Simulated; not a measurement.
# HfB2: vibrational, elastic and dielectric response, part 3 of 3

This session takes HfB2 and sets out to find the equilibrium cell, relax to small forces and stress, get the zone-centre modes and get the elastic tensor.

DFT LDA, scalar-relativistic, plane waves, PAW. The steps go on from the part before.

### Step 7. Elastic constants, atoms relaxed

input.yaml

```yaml
crystal:
  lattice:
    - [3.103712843, 0.0, 0.0]
    - [-1.5518564215, 2.6878941681, 0.0]
    - [0.0, 0.0, 3.4212869907]
  atoms:
    - { symbol: Hf, position: [0.0, 0.0, 0.0] }
    - { symbol: B, position: [0.3333333333, 0.6666666667, 0.5] }
    - { symbol: B, position: [0.6666666667, 0.3333333333, 0.5] }
basis:
  ecutwfc: 420
kpoints:
  mp_grid: { grid: [15, 15, 12] }
hamiltonian:
  xc: lda
scf:
  occupations: { method: fermi_dirac, width: 0.15 }
output:
  forces: true
  stress: true
  eigenvalues: true
elastic:
  mode: relaxed_ion
  amplitude: 0.005
  stencil: two_point
```

Launch:

```
dft run input.yaml --threads 1 --pin off --max-ram 2560MiB --backend cpu --events-out ev --progress --plain --runs-dir out
```

The program printed:

```text
Warning: RAYON_NUM_THREADS=1 ignored (pool sized by the plan → 1); use --threads N
band count auto-derived: 21 (N_el = 32.0; filled up to band 16; 20 by the electrons, moments and atoms)
Engine: dft, x86_64-unknown-linux-gnu
Pseudopotentials: kind: paw
Pseudopotential: Hf, paw, valence charge 26, recommended cutoff 420 eV (normal), Hf.paw
Pseudopotential: B, paw, valence charge 3, recommended cutoff 420 eV (normal), B.paw
Functional definition: SPW92
  exchange = slater_x
  correlation = pw_c
Crystal: 3 atoms, lattice volume = 28.542 Å³
Basis set: ecut = 420 eV, 563 PW (Γ)
Bands: 21, of which v1, the nominal top of the filled ones, is band 16 counted from 1 (15 counted from 0)
Symmetry: 24 space group operations
Space group: P6/mmm (ITA 191), of the structure as read, at distance tolerance 3.1e-5 Å
k-points: 189 of 2700
Non-local potential: Hf, projectors of the file, l = 0: 3, l = 1: 2, l = 2: 2, l = 3: 3
Non-local potential: B, projectors of the file, l = 0: 2, l = 1: 2, l = 2: 1
PAW form: soft (Blöchl's): semilocal exchange-correlation on the pseudo side does not see the compensation charge
PAW frozen core: Hf, regenerated for the run's functional, and the local potential with it (the file was generated under x = pbe(κ = 0.804, μ = 0.2195149727645171), c = pbe(β = 0.06672455060314922))
PAW frozen core: B, regenerated for the run's functional, and the local potential with it (the file was generated under x = pbe(κ = 0.804, μ = 0.2195149727645171), c = pbe(β = 0.06672455060314922))
PAW one-centre angular grid: Hf, 590 points (default); XC on 64 Gauss nodes
PAW one-centre angular grid: B, 110 points (default); XC on 64 Gauss nodes
Initial density: superposition of atomic densities (neutral atoms: chi_scale 0, normalization atom), corrected by the library's trained network
Initial wavefunctions: pseudopotential atomic-orbital guess
Functional: x = slater, c = lda
SCF iter   1: F=—  HF=-15779.708659 eV  |F-HF|=—  |Δ(HF+E_count)|=         —  Δρ=5.75e-3  dr2=1.02e-2  ethr=1.77e-3  ⟨swp⟩=4.3  Hψ=15537  notcnv=0
preconditioner: auto → none  [metal: Δε(μ)=0.079 eV  Ē_g=18.248 eV  σ=0.150 eV  W_gap=0.13  n_scr=8 (ndim 8)  ℏωp=38.1 eV  f_vac=0.000  D(μ)=0.25/eV (n_scr^D=0)  sad-step TF]
SCF iter   2: F=—  HF=-15779.707096 eV  |F-HF|=—  |Δ(HF+E_count)|=   1.56e-3  Δρ=3.96e-3  dr2=6.21e-3  ethr=3.18e-5  ⟨swp⟩=1.6  Hψ=5664  notcnv=0
SCF iter   3: F=—  HF=-15779.705385 eV  |F-HF|=—  |Δ(HF+E_count)|=   1.71e-3  Δρ=6.32e-4  dr2=1.62e-4  ethr=1.94e-5  ⟨swp⟩=2.0  Hψ=5054  notcnv=0
SCF iter   4: F=—  HF=-15779.705245 eV  |F-HF|=—  |Δ(HF+E_count)|=   1.40e-4  Δρ=4.37e-4  dr2=1.83e-5  ethr=5.05e-7  ⟨swp⟩=2.0  Hψ=7023  notcnv=0
SCF iter   5: F=—  HF=-15779.705225 eV  |F-HF|=—  |Δ(HF+E_count)|=   1.91e-5  Δρ=1.08e-4  dr2=8.07e-7  ethr=5.73e-8  ⟨swp⟩=2.0  Hψ=6826  notcnv=0
SCF iter   6: F=—  HF=-15779.705226 eV  |F-HF|=—  |Δ(HF+E_count)|=   6.21e-7  Δρ=2.59e-5  dr2=5.08e-8  ethr=2.52e-9  ⟨swp⟩=2.6  Hψ=6931  notcnv=0
SCF iter   7: F=—  HF=-15779.705226 eV  |F-HF|=—  |Δ(HF+E_count)|=   3.20e-8  Δρ=3.28e-6  dr2=9.86e-10  ethr=1.59e-10  ⟨swp⟩=2.4  Hψ=6957  notcnv=0
SCF iter   8: F=—  HF=-15779.705226 eV  |F-HF|=—  |Δ(HF+E_count)|=  3.58e-10  Δρ=2.62e-7  dr2=8.19e-12  ethr=3.08e-12  ⟨swp⟩=1.0  Hψ=3955  notcnv=0
SCF iter   9: F=-15779.705226 eV  HF=-15779.705226 eV  |F-HF|=7.28e-12  |Δ(HF+E_count)|=  5.46e-12  Δρ=2.85e-8  dr2=9.82e-14  ethr=1.00e-12  ⟨swp⟩=3.3  Hψ=17554  notcnv=0
SCF 1 converged in 9 iterations: F = -15779.705226 eV  dr2 = 9.82e-14
Crystal: 3 atoms, lattice volume = 28.399 Å³
Symmetry: 8 space group operations
k-points: 448 of 2700
Initial density: handed on by an earlier stage of this run
Initial wavefunctions: pseudopotential atomic-orbital guess (no wavefunctions were taken with the density)
iter 1 solved again at ethr=1.88e-4 eV; its pass at ethr=3.10e-3 eV (dr2=6.02e-2 eV) is discarded
SCF iter   1: F=—  HF=-15779.733696 eV  |F-HF|=—  |Δ(HF+E_count)|=         —  Δρ=1.98e-2  dr2=5.98e-2  ethr=1.88e-4  ⟨swp⟩=1.0  Hψ=49614  notcnv=0
preconditioner: auto → none  [metal: Δε(μ)=0.043 eV  Ē_g=18.017 eV  σ=0.150 eV  W_gap=0.07  n_scr=8 (ndim 8)  ℏωp=38.2 eV  f_vac=0.000  D(μ)=0.25/eV (n_scr^D=0)]
SCF iter   2: F=—  HF=-15779.707476 eV  |F-HF|=—  |Δ(HF+E_count)|=   2.62e-2  Δρ=5.42e-3  dr2=5.26e-3  ethr=1.87e-4  ⟨swp⟩=2.0  Hψ=18707  notcnv=0
SCF iter   3: F=—  HF=-15779.704225 eV  |F-HF|=—  |Δ(HF+E_count)|=   3.25e-3  Δρ=2.82e-3  dr2=1.45e-3  ethr=1.64e-5  ⟨swp⟩=2.0  Hψ=16132  notcnv=0
SCF iter   4: F=—  HF=-15779.703664 eV  |F-HF|=—  |Δ(HF+E_count)|=   5.61e-4  Δρ=4.71e-4  dr2=3.36e-5  ethr=4.54e-6  ⟨swp⟩=2.0  Hψ=16573  notcnv=0
SCF iter   5: F=—  HF=-15779.703784 eV  |F-HF|=—  |Δ(HF+E_count)|=   1.20e-4  Δρ=2.80e-4  dr2=3.56e-5  ethr=1.05e-7  ⟨swp⟩=2.0  Hψ=16637  notcnv=0
SCF iter   6: F=—  HF=-15779.703772 eV  |F-HF|=—  |Δ(HF+E_count)|=   1.22e-5  Δρ=4.03e-5  dr2=3.69e-7  ethr=1.05e-7  ⟨swp⟩=2.0  Hψ=14794  notcnv=0
SCF iter   7: F=—  HF=-15779.703770 eV  |F-HF|=—  |Δ(HF+E_count)|=   1.52e-6  Δρ=6.08e-6  dr2=4.53e-9  ethr=1.15e-9  ⟨swp⟩=2.0  Hψ=16562  notcnv=0
SCF iter   8: F=—  HF=-15779.703770 eV  |F-HF|=—  |Δ(HF+E_count)|=   2.07e-9  Δρ=6.57e-7  dr2=3.70e-11  ethr=1.41e-11  ⟨swp⟩=2.0  Hψ=14795  notcnv=0
SCF iter   9: F=—  HF=-15779.703770 eV  |F-HF|=—  |Δ(HF+E_count)|=  1.82e-12  Δρ=6.70e-8  dr2=5.92e-13  ethr=1.16e-13 (applied; sched 1.00e-12)  ⟨swp⟩=2.0  Hψ=16585  notcnv=0  defer=9
SCF iter  10: F=-15779.703770 eV  HF=-15779.703770 eV  |F-HF|=0.00e0  |Δ(HF+E_count)|=  5.46e-12  Δρ=9.63e-9  dr2=1.09e-14  ethr=1.00e-12  ⟨swp⟩=4.0  Hψ=32663  notcnv=0
SCF 2 converged in 10 iterations: F = -15779.703770 eV  dr2 = 1.09e-14
relax step   1: F+E_penalty+E_count = -15779.70377040 eV  Δ(F+E_penalty+E_count) = +0.000e0 eV  max|allowed force component| = 3.225e-3 eV/Å  Δτ_max = 0.0000 Å  (10 SCF iters, accepted)
Initial wavefunctions: those handed on with the density
iter 1 solved again at ethr=1.16e-10 eV; its pass at ethr=3.10e-3 eV (dr2=3.72e-8 eV) is discarded
SCF iter   1: F=—  HF=-15779.703771 eV  |F-HF|=—  |Δ(HF+E_count)|=         —  Δρ=1.10e-5  dr2=3.81e-8  ethr=1.16e-10  ⟨swp⟩=2.0  Hψ=42040  notcnv=0
preconditioner: auto → none  [metal: Δε(μ)=0.028 eV  Ē_g=18.242 eV  σ=0.150 eV  W_gap=0.05  n_scr=8 (ndim 8)  ℏωp=38.2 eV  f_vac=0.000  D(μ)=0.25/eV (n_scr^D=0)]
SCF iter   2: F=—  HF=-15779.703771 eV  |F-HF|=—  |Δ(HF+E_count)|=   1.61e-8  Δρ=3.11e-6  dr2=2.21e-9  ethr=1.16e-10  ⟨swp⟩=2.0  Hψ=11677  notcnv=0
SCF iter   3: F=—  HF=-15779.703771 eV  |F-HF|=—  |Δ(HF+E_count)|=  8.68e-10  Δρ=5.10e-7  dr2=2.52e-11  ethr=6.89e-12  ⟨swp⟩=2.0  Hψ=11942  notcnv=0
SCF iter   4: F=—  HF=-15779.703771 eV  |F-HF|=—  |Δ(HF+E_count)|=  1.82e-12  Δρ=1.28e-7  dr2=6.30e-12  ethr=7.88e-14 (applied; sched 1.00e-12)  ⟨swp⟩=2.4  Hψ=15550  notcnv=0  defer=9
SCF iter   5: F=—  HF=-15779.703771 eV  |F-HF|=—  |Δ(HF+E_count)|=  5.46e-12  Δρ=4.93e-8  dr2=2.90e-13  ethr=1.97e-14 (applied; sched 1.00e-12)  ⟨swp⟩=2.0  Hψ=15719  notcnv=0  defer=12
SCF iter   6: F=-15779.703771 eV  HF=-15779.703771 eV  |F-HF|=0.00e0  |Δ(HF+E_count)|=  1.82e-12  Δρ=8.96e-9  dr2=1.18e-14  ethr=1.00e-12  ⟨swp⟩=4.0  Hψ=32294  notcnv=0
SCF 3 converged in 6 iterations: F = -15779.703771 eV  dr2 = 1.18e-14
relax step   2: F+E_penalty+E_count = -15779.70377065 eV  Δ(F+E_penalty+E_count) = -2.491e-7 eV  max|allowed force component| = 1.878e-3 eV/Å  Δτ_max = 0.0000 Å  (6 SCF iters, accepted)
SCF iter   1: F=—  HF=-15779.703771 eV  |F-HF|=—  |Δ(HF+E_count)|=         —  Δρ=1.53e-5  dr2=7.37e-8  ethr=2.31e-9  ⟨swp⟩=5.4  Hψ=40669  notcnv=0
preconditioner: auto → none  [metal: Δε(μ)=0.027 eV  Ē_g=18.242 eV  σ=0.150 eV  W_gap=0.05  n_scr=8 (ndim 8)  ℏωp=38.2 eV  f_vac=0.000  D(μ)=0.25/eV (n_scr^D=0)]
SCF iter   2: F=—  HF=-15779.703771 eV  |F-HF|=—  |Δ(HF+E_count)|=   3.11e-8  Δρ=4.36e-6  dr2=4.32e-9  ethr=2.30e-10  ⟨swp⟩=2.0  Hψ=14035  notcnv=0
SCF iter   3: F=—  HF=-15779.703771 eV  |F-HF|=—  |Δ(HF+E_count)|=   1.71e-9  Δρ=7.13e-7  dr2=4.85e-11  ethr=1.35e-11  ⟨swp⟩=2.0  Hψ=11921  notcnv=0
SCF iter   4: F=—  HF=-15779.703771 eV  |F-HF|=—  |Δ(HF+E_count)|=  3.64e-12  Δρ=1.77e-7  dr2=1.17e-11  ethr=1.51e-13 (applied; sched 1.00e-12)  ⟨swp⟩=2.4  Hψ=15630  notcnv=0
SCF iter   5: F=—  HF=-15779.703771 eV  |F-HF|=—  |Δ(HF+E_count)|=  9.09e-12  Δρ=6.95e-8  dr2=6.07e-13  ethr=3.64e-14 (applied; sched 1.00e-12)  ⟨swp⟩=2.0  Hψ=15766  notcnv=0  defer=12
SCF iter   6: F=-15779.703771 eV  HF=-15779.703771 eV  |F-HF|=7.28e-12  |Δ(HF+E_count)|=    0.00e0  Δρ=1.35e-8  dr2=2.60e-14  ethr=1.00e-12  ⟨swp⟩=4.1  Hψ=32698  notcnv=0
SCF 4 converged in 6 iterations: F = -15779.703771 eV  dr2 = 2.60e-14
relax step   3: F+E_penalty+E_count = -15779.70377078 eV  Δ(F+E_penalty+E_count) = -1.278e-7 eV  max|allowed force component| = 6.488e-7 eV/Å  Δτ_max = 0.0001 Å  (6 SCF iters, accepted)
[... from here on, the SCF cycles and remarks between the steps are left out ...]
relax step   1: F+E_penalty+E_count = -15779.70381137 eV  Δ(F+E_penalty+E_count) = +0.000e0 eV  max|allowed force component| = 4.219e-3 eV/Å  Δτ_max = 0.0000 Å  (10 SCF iters, accepted)
relax step   2: F+E_penalty+E_count = -15779.70381203 eV  Δ(F+E_penalty+E_count) = -6.569e-7 eV  max|allowed force component| = 7.743e-5 eV/Å  Δτ_max = 0.0002 Å  (7 SCF iters, accepted)
relax step   3: F+E_penalty+E_count = -15779.70381203 eV  Δ(F+E_penalty+E_count) = -2.237e-10 eV  max|allowed force component| = 3.435e-8 eV/Å  Δτ_max = 0.0000 Å  (3 SCF iters, accepted)
relax step   1: F+E_penalty+E_count = -15779.70458807 eV  Δ(F+E_penalty+E_count) = +0.000e0 eV  max|allowed force component| = 1.895e-4 eV/Å  Δτ_max = 0.0000 Å  (10 SCF iters, accepted)
relax step   2: F+E_penalty+E_count = -15779.70458807 eV  Δ(F+E_penalty+E_count) = -8.695e-10 eV  max|allowed force component| = 1.101e-4 eV/Å  Δτ_max = 0.0000 Å  (3 SCF iters, accepted)
relax step   3: F+E_penalty+E_count = -15779.70458808 eV  Δ(F+E_penalty+E_count) = -4.438e-10 eV  max|allowed force component| = 1.256e-7 eV/Å  Δτ_max = 0.0000 Å  (4 SCF iters, accepted)
relax step   1: F+E_penalty+E_count = -15779.70458807 eV  Δ(F+E_penalty+E_count) = +0.000e0 eV  max|allowed force component| = 1.895e-4 eV/Å  Δτ_max = 0.0000 Å  (10 SCF iters, accepted)
relax step   2: F+E_penalty+E_count = -15779.70458807 eV  Δ(F+E_penalty+E_count) = -8.731e-10 eV  max|allowed force component| = 1.101e-4 eV/Å  Δτ_max = 0.0000 Å  (3 SCF iters, accepted)
SCF iter   1: F=—  HF=-15779.704588 eV  |F-HF|=—  |Δ(HF+E_count)|=         —  Δρ=9.17e-7  dr2=2.59e-10  ethr=8.04e-12  ⟨swp⟩=5.4  Hψ=66263  notcnv=0
SCF iter   2: F=—  HF=-15779.704588 eV  |F-HF|=—  |Δ(HF+E_count)|=  1.13e-10  Δρ=2.66e-7  dr2=1.55e-11  ethr=8.09e-13 (applied; sched 1.00e-12)  ⟨swp⟩=2.0  Hψ=22772  notcnv=0  defer=1
SCF iter   3: F=—  HF=-15779.704588 eV  |F-HF|=—  |Δ(HF+E_count)|=  1.82e-12  Δρ=4.52e-8  dr2=1.77e-13  ethr=4.85e-14 (applied; sched 1.00e-12)  ⟨swp⟩=2.0  Hψ=19385  notcnv=0  defer=1
SCF iter   4: F=-15779.704588 eV  HF=-15779.704588 eV  |F-HF|=1.82e-12  |Δ(HF+E_count)|=    0.00e0  Δρ=6.06e-9  dr2=3.58e-15  ethr=1.00e-12  ⟨swp⟩=4.0  Hψ=49823  notcnv=0
SCF 18 converged in 4 iterations: F = -15779.704588 eV  dr2 = 3.58e-15
relax step   3: F+E_penalty+E_count = -15779.70458808 eV  Δ(F+E_penalty+E_count) = -4.384e-10 eV  max|allowed force component| = 1.263e-7 eV/Å  Δτ_max = 0.0000 Å  (4 SCF iters, accepted)
iter 1 solved again at ethr=1.00e-12 eV; its pass at ethr=3.10e-3 eV (dr2=2.78e-15 eV) is discarded
SCF iter   1: F=—  HF=-15779.704588 eV  |F-HF|=—  |Δ(HF+E_count)|=         —  Δρ=6.06e-9  dr2=3.59e-15  ethr=1.00e-12  ⟨swp⟩=1.8  Hψ=71090  notcnv=0
SCF iter   2: F=-15779.704588 eV  HF=-15779.704588 eV  |F-HF|=3.64e-12  |Δ(HF+E_count)|=  3.64e-12  Δρ=3.08e-9  dr2=1.04e-15  ethr=1.00e-12  ⟨swp⟩=4.3  Hψ=52117  notcnv=0
SCF 19 converged in 2 iterations: F = -15779.704588 eV  dr2 = 1.04e-15
SCF converged after 9 iterations
Free energy (F): -15779.705226 eV
Harris-Foulkes:  -15779.705226 eV  (|F-HF|=7.28e-12)
Internal energy: -15779.686026 eV  (E = F + TS)
E sigma→0 (E₀):  -15779.695626 eV
Entropy (-TS):   -0.019200 eV (-6.400 meV/atom)
Fermi energy:    21.030546 eV
--- Per-component energies (eV) ---
  E_band       = 147.821468
  E_kinetic    = 530.764005
  E_local      = -5185.960532  (includes V_loc(G=0)·N_el)
  E_nonlocal   = -1208.646071
  E_hartree    = 2477.151677
  E_xc         = -365.691078
  E_vxc        = -348.240623  (∫ρ·V_xc dr)
  E_paw        = -6832.327572  (= ΣΔE_a)
  E_vpaw       = 1405.601325  (= ΣTr[D̂ρ^β])
  E_aug_tail   = -0.000008  (compensation charges beyond the density's cutoff)
  E_ewald      = -5197.525358
  E_core_change = 2.548911  (= ΣΔE_core)
  E_smearing   = -0.019200  (= −TS)
  E_closure    = -0.000000  (closes the sum)
  Σ components = -15779.705226   (vs F -15779.705226, Δ=0.00e0)
--- Forces (eV/Å), atoms counted from 1 ---
  atom   1  Hf     0.00000000    -0.00000000     0.00000000
  atom   2  B     -0.00000000    -0.00000000     0.00000000
  atom   3  B      0.00000000     0.00000000     0.00000000
  max |Σ_I F_I| component: 3.70e-17 eV/Å
--- Stress (GPa, compression-positive) ---
        0.009264       0.000000       0.000000
        0.000000       0.009264       0.000000
        0.000000       0.000000       0.006932
  P = ⅓ Tr σ = 0.0085 GPa (0.085 kbar)
--- Band table (eV; the first three rows and the last of 189) ---
  k-point 0: bands = ["-40.5967", "-9.5036", "-8.9680", "-8.9680", "7.2292", "9.3879", "9.4062", "9.4230", "9.4230", "9.4262", "9.4262", "9.5292", "17.9322", "18.0041", "18.0041", "18.4327", "25.1355", "25.1355", "25.8550", "25.8550", "26.2163"]
  k-point 1: bands = ["-40.5961", "-9.5267", "-8.9663", "-8.9663", "7.3483", "9.3865", "9.4062", "9.4244", "9.4244", "9.4247", "9.4247", "9.5292", "17.0990", "18.0793", "18.0793", "19.2269", "24.2820", "24.2820", "25.6029", "25.6029", "26.4579"]
  k-point 2: bands = ["-40.5944", "-9.5891", "-8.9617", "-8.9617", "7.6931", "9.3832", "9.4060", "9.4196", "9.4196", "9.4293", "9.4293", "9.5292", "16.0209", "18.3017", "18.3017", "20.2139", "23.2414", "23.2414", "24.9416", "24.9416", "26.4186"]
  k-point 188: bands = ["-40.5228", "-9.6082", "-9.5258", "-9.5258", "9.3963", "9.3963", "9.4177", "9.4205", "9.4205", "9.4388", "9.5007", "11.8850", "11.8850", "15.5590", "17.8878", "17.8878", "25.7523", "26.6484", "28.3470", "28.3470", "28.6679"]
--- Elastic constants: 3 strain directions × 2 members + reference (group order 24) ---
  dense FFT box of the reference and of every strained cell: 24×24×24
  strains applied: 11, 33, 23; error gains: componentwise 1.00 (the most a stress slope's error grows in a printed constant), spectral 1.41 (1 for all six strains in a standard setting)
  C = ∂σ_k/∂η_j (tension-positive GPa; Voigt order 11 22 33 23 13 12):
       645.392     69.108    139.759      0.000      0.000     -0.000
        69.108    645.392    139.759      0.000      0.000      0.000
       139.757    139.757    486.470      0.000      0.000      0.000
         0.000      0.000      0.000    288.201     -0.000      0.000
         0.000      0.000      0.000     -0.000    288.201      0.000
        -0.000      0.000      0.000      0.000      0.000    288.142
  reference stress σ⁰ (GPa):     -0.009     -0.009     -0.007     -0.000     -0.000     -0.000
  C* (energy form; C + prestress term) asymmetry max|C*_kj − C*_jk| = 6.048e-4 GPa — a small one proves nothing (zero by symmetry where the batch's group is 432, −43m or m−3m); a large one is finite-difference/SCF noise where every solve meets its electron count
  moduli (Voigt/Reuss/Hill, GPa): K = 274.94/273.41/274.18   G = 268.15/260.04/264.10   E = 599.73   ν = 0.135
  mechanically stable: yes (min eigenvalue of sym C = 288.14 GPa)
  the stresses are not corrected for the forces that the relaxations left standing (`elastic.f_tol`)
  strain η (Voigt 11):  stress-route row diagonal C_11 = 645.39 GPa, energy-path curvature d²(F+E_count+ΔE)/dδ²/Ω₀ = 645.37 GPa
         δ    σ_11 (GPa)             F (eV)   n_scf  n_hpsi   n_pw
    -5.000e-3      -3.2871      -15779.7037708       2   84928    565   relax 3 steps, max|allowed force component| 6.49e-7 eV/Å
     5.000e-3       3.1668      -15779.7038120       2   85312    575   relax 3 steps, max|allowed force component| 3.44e-8 eV/Å
  strain η (Voigt 33):  stress-route row diagonal C_33 = 486.47 GPa, energy-path curvature d²(F+E_count+ΔE)/dδ²/Ω₀ = 486.40 GPa
         δ    σ_33 (GPa)             F (eV)   n_scf  n_hpsi   n_pw
    -5.000e-3      -2.4710      -15779.7041241       8   77515    567   relax 0 steps, max|allowed force component| 3.52e-16 eV/Å
     5.000e-3       2.3937      -15779.7041586       7   70246    574   relax 0 steps, max|allowed force component| 1.42e-16 eV/Å
  strain η (Voigt 23):  stress-route row diagonal C_44 = 288.20 GPa, energy-path curvature d²(F+E_count+ΔE)/dδ²/Ω₀ = 288.19 GPa
         δ    σ_23 (GPa)             F (eV)   n_scf  n_hpsi   n_pw
    -5.000e-3      -1.4410      -15779.7045881       2  136965    571   relax 3 steps, max|allowed force component| 1.26e-7 eV/Å
     5.000e-3       1.4410      -15779.7045881       2  136807    571   relax 3 steps, max|allowed force component| 1.26e-7 eV/Å
```

Wall time 2.1 min (1 thread of Intel Xeon 6975P-C (Granite Rapids), shared host); peak memory 0.71 GiB.

Derived from the tensor and the density, 11.642 g/cm³, with v_l = √((B+4G/3)/ρ), v_t = √(G/ρ), v_m = [(2/v_t³+1/v_l³)/3]^(−1/3) and Θ = (ħ/k_B)·v_m·(6π²n/V)^(1/3):

| quantity | value |
| --- | --- |
| bulk modulus B | 274.2 GPa |
| shear modulus G | 264.1 GPa |
| B/G | 1.04 |
| universal anisotropy index | 0.16 |
| sound speeds v_l, v_t | 7335, 4763 m/s |
| Debye temperature Θ | 734 K |

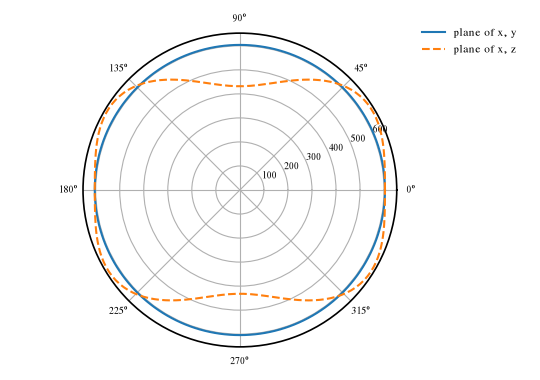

Young's modulus (GPa, as the radius) by direction in planes through the Cartesian axes; the angle runs from the first direction named to the second, and planes that repeat another are left out.

### Step 8. Results

The summary covers parts 1 to 3. Changes of volume or cell count from the first structure of part 1.

| quantity | value |
| --- | --- |
| relaxed cell | a = 3.104 Å, b = 3.104 Å, c = 3.421 Å, α = 90.00°, β = 90.00°, γ = 120.00° |
| space group (0.01 Å) | P6/mmm (No. 191) |
| volume | 9.51 Å³/atom |
| formation energy (elements from runs with the same settings, not shown) | -1.10 eV/atom |
| optical modes at Γ | 457 to 829 cm⁻¹ |
| C11, C12, C44 (relaxed-ion) | 645, 69, 288 GPa |
| C33, C13, C66 (relaxed-ion) | 486, 140, 288 GPa |
| B, G, E (Hill) (relaxed-ion) | 274, 264, 600 GPa |
| Poisson ratio (relaxed-ion) | 0.14 |
| Debye temperature | 734 K |

**Reading.** The relaxed volume is 3.9 % smaller than at the start. LDA usually gives cells that are too small. All optical modes at Γ are real, so no distortion that keeps the cell lowers the energy to second order; that says nothing of other wave vectors. The tensor is positive definite (least eigenvalue 288 GPa), so the crystal resists every homogeneous strain. By Pugh's rule of thumb B/G = 1.04 (under 1.75) points to a brittle solid; Young's modulus ranges from about 432 to 642 GPa with direction. The runs treat Hf without spin-orbit coupling. For a metal these values are sensitive to the k mesh.
